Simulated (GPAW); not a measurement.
Input file:

```
from ase.dft.bandgap import bandgap
from ase.io import read, write
from ase.units import Bohr, GPa
from gpaw import GPAW, PW
from gpaw.elf import elf_from_dft_calculation

atoms = read('Te2Mo.xyz')

calc = GPAW(mode=PW(600),
            xc='PBE',
            kpts={'size': (7, 7, 1), 'gamma': True},
            occupations={'name': 'fermi-dirac', 'width': 0.05},
            nbands=87,
            convergence={'density': 1e-05, 'energy': 1e-05},
            maxiter=150,
            txt='gpaw.txt')
atoms.calc = calc
energy = atoms.get_potential_energy()
forces = atoms.get_forces()
stress = atoms.get_stress()
calc.write('gs.gpw')
write('result.traj', atoms)
print(f'Energy: {energy:.6f} eV')
print('Forces (eV/A):')
print(forces.round(4))
print('Stress (GPa):', (stress / GPa).round(3))
print('Fermi level:', round(calc.get_fermi_level(), 4), 'eV')
print(f'Gap: {bandgap(calc)[0]:.4f} eV, direct: {bandgap(calc, direct=True)[0]:.4f} eV')

# fields on the real-space grid
write('density.cube', atoms, data=calc.get_pseudo_density() * Bohr**3)
write('potential.cube', atoms, data=calc.get_electrostatic_potential())
write('elf.cube', atoms, data=elf_from_dft_calculation(calc).data)
```

Launched as:

```sh
OMP_NUM_THREADS=1 python run.py
```

Below, planes, directions and counts refer to the conventional cell (a = 3.56 Å, b = 3.56 Å, c = 38.99 Å, α = 90.00°, β = 90.00°, γ = 120.00°).

Space group P-3m1; a structure from a database of computed crystals, not necessarily the ambient phase.

Method: Kohn-Sham DFT of a periodic cell, PBE, GPAW PAW data sets (gpaw-data 1.2.1) (GPAW).

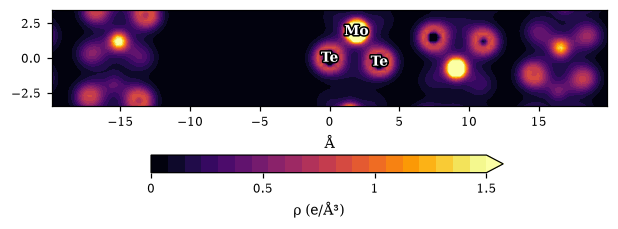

Te2Mo. Valence electron density on the (111) plane of the conventional cell.

In a PAW calculation such maps are meaningful between the atoms, not at the nuclei.

Describe what can be read from this map.

Answer. The plane passes through Te and Mo nuclei.
Atoms just off the plane (Te, 0.3 Å away and Mo, 0.4 Å away) can leave unmarked features too.
Te–Mo (2.73 Å): the density is about 0.45 e/Å³ at the midpoint.
The density dies away to nearly zero in the voids.

The PBE single point behind this (12 atoms in its input) took 4.9 min (wall time) on one thread of Arm Neoverse V2. The host was shared with other jobs, which can slow a run.
